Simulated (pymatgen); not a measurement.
# Rb₂SiF₆: X-ray and neutron lines compared

Rb₂SiF₆ (space group Fm3̄m, No. 225), a = 8.353 Å (computed by DFT). Both patterns were computed from this one structure by kinematic theory, for X-rays of 1.2398 Å and neutrons of 1.909 Å (nuclear scattering alone). The axis Q = 4π sin θ/λ doesn’t depend on the wavelength, so lines of the same planes stand at the same place.

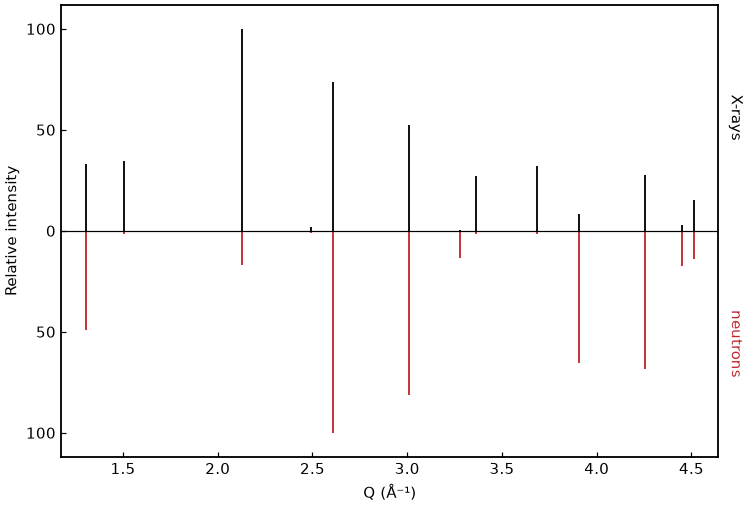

In the range that both cover, (220) (d = 2.953 Å) is the strongest line with X-rays and (222) (d = 2.411 Å) with neutrons. (511) goes from 8 % with X-rays to 66 % with neutrons. (220) goes from 100 % with X-rays to 17 % with neutrons. X-rays scatter from electrons, so Rb with 37 of them outweighs F with 9, and the atoms' scattering falls off towards high Q. Neutrons scatter from nuclei, without such a fall-off, and with scattering lengths that have nothing to do with the number of electrons: 7.1 fm for Rb, 4.1 fm for Si and 5.7 fm for F. Both patterns are scaled to their strongest line in the range shown; lines under about 0.5 % are missing. The run says nothing on whether this crystal structure is the stable one.

Measured cost of the runs behind these results (pymatgen, Rb2SiF6), all on 1 thread of Arm Neoverse V2, shared host:

| run | wall time |
| --- | --- |
| X-ray powder pattern | 1.3 s |
| neutron powder pattern | 1.3 s |
